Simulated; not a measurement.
# C₂Cl₂O: inputs that go wrong

3 inputs were typed for C₂Cl₂O. Each is run as it stands; the log then has to tell whether the result can be used.

Program: an electronic-structure code, Gaussian basis. Level of theory: the settings change from run to run. These are calculated values, not measurements.

## Step 1: The relaxed structure

The structure was relaxed beforehand with PBE0-D4 in a triple-zeta def2 set.

5 atoms, charge 0, spin multiplicity 1.

Atoms are counted from 1 here; the program's logs count them from 0.

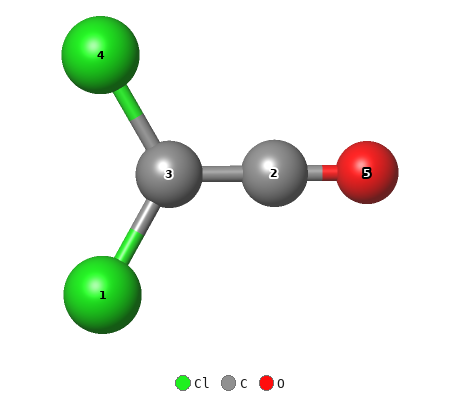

The geometry (chlorine green, carbon grey, oxygen red); atoms are numbered from 1 in the order of the file.

## Step 2: Attempt 1

in.yaml reads:

```yaml
crystal:
  periodic: [false, false, false]
  atoms:
    - {symbol: Cl, position_ang: [0.145436, 1.531029, 1.093436]}
    - {symbol: C, position_ang: [0.131039, -0.840511, 0.190583]}
    - {symbol: C, position_ang: [-0.011108, 0.369345, -0.135669]}
    - {symbol: Cl, position_ang: [-0.640945, 0.836686, -1.656739]}
    - {symbol: O, position_ang: [0.389659, -1.984459, 0.445156]}
basis:
  gaussian: {orbitals: "6-31++G**"}
magnetization: {spin_polarized: true, initial_magnetization: 1}
hamiltonian: {xc: {name: BLYP}, dispersion: d3bj}
accuracy: high
```

Started as:

```bash
dft run in.yaml --threads 2 --pin off --events-out ev --progress --plain --max-ram 4352MiB
```

What it wrote:

```text
Error: a molecule whose nuclei and cores have a total charge of 54 cannot have a net charge of 0 together with 1 unpaired electrons
```

Run time: 0.05 s. Hardware: 2 threads of AMD EPYC 9R45, shared host.

**Diagnosis.** Refused before any calculation. The number of unpaired electrons doesn't fit the electron count. Its coordinates are also moved off the relaxed structure. Fix: make charge and initial_magnetization agree: an even electron count takes an even number of unpaired electrons.

## Step 3: Attempt 2

in.yaml reads:

```yaml
crystal:
  periodic: [false, false, false]
  atoms:
    - {symbol: Cl, position_ang: [0.196458, 1.566478, 1.120906]}
    - {symbol: C, position_ang: [0.173484, -0.877102, 0.169744]}
    - {symbol: C, position_ang: [-0.066463, 0.388604, -0.091517]}
    - {symbol: Cl, position_ang: [-0.637978, 0.838413, -1.639913]}
    - {symbol: O, position_ang: [0.384500, -1.990093, 0.399479]}
basis:
  gaussian: {orbitals: def2-TZVPP}
hamiltonian: {xc: {name: PBE0}, dispersion: rvv10}
accuracy: high
output: {forces: true}
```

Launched as before.

What it wrote:

```text
Error: inconsistent input (hamiltonian.dispersion, hamiltonian.xc): `dispersion: rvv10` has no transferable b for PBE exchange — Sabatini et al. (2013) fitted b=6.3 to rPW86, and the PBE refits of Peng & Perdew (2017) are task-dependent (b=6.6 S22 / b=10.0 layered). Use `xc: {exchange: rpw86, correlation: pbe}` for the original rVV10 or `xc: r2scan` for the r²SCAN+rVV10 pairing
```

Wall time 0.05 s (2 threads of AMD EPYC 9R45, shared host).

**Diagnosis.** Refused before any calculation. The dispersion term doesn't go with the functional. Fix: leave the dispersion key out, or pick one that has parameters for this functional.

## Step 4: Attempt 3

in.yaml reads:

```yaml
crystal:
  periodic: [false, false, false]
  atoms:
    - {symbol: Cl, position_ang: [0.233149, 1.552946, 1.119015]}
    - {symbol: C, position_ang: [0.381384, -0.879727, 0.288527]}
    - {symbol: C, position_ang: [0.001668, 0.332190, -0.009969]}
    - {symbol: Cl, position_ang: [-0.531404, 0.706294, -1.622951]}
    - {symbol: O, position_ang: [0.465498, -2.128303, 0.398991]}
basis:
  gaussian: {orbitals: def2-TZVP}
magnetization: {spin_polarized: true, initial_magnetization: 1}
hamiltonian: {xc: {name: revPBE}, dispersion: d3bjatm}
accuracy: high
output: {forces: true}
```

Same command.

What it wrote:

```text
Error: a molecule whose nuclei and cores have a total charge of 54 cannot have a net charge of 0 together with 1 unpaired electrons
```

Wall time 0.05 s (2 threads of AMD EPYC 9R45, shared host).

Diagnosis: The program refused the input. The number of unpaired electrons doesn't fit the electron count. Its coordinates are also moved off the relaxed structure. To mend it, make charge and initial_magnetization agree: an even electron count takes an even number of unpaired electrons.

## Step 5: Summary

```csv
attempt,level,ended,cause,time
1,BLYP/6-31++G**,refused,the number of unpaired electrons doesn't fit the electron count,0.05 s
2,PBE0/def2-TZVPP,refused,the dispersion term doesn't go with the functional,0.05 s
3,revPBE/def2-TZVP,refused,the number of unpaired electrons doesn't fit the electron count,0.05 s
```

In words: 3 refused. A refusal costs next to no computing time.
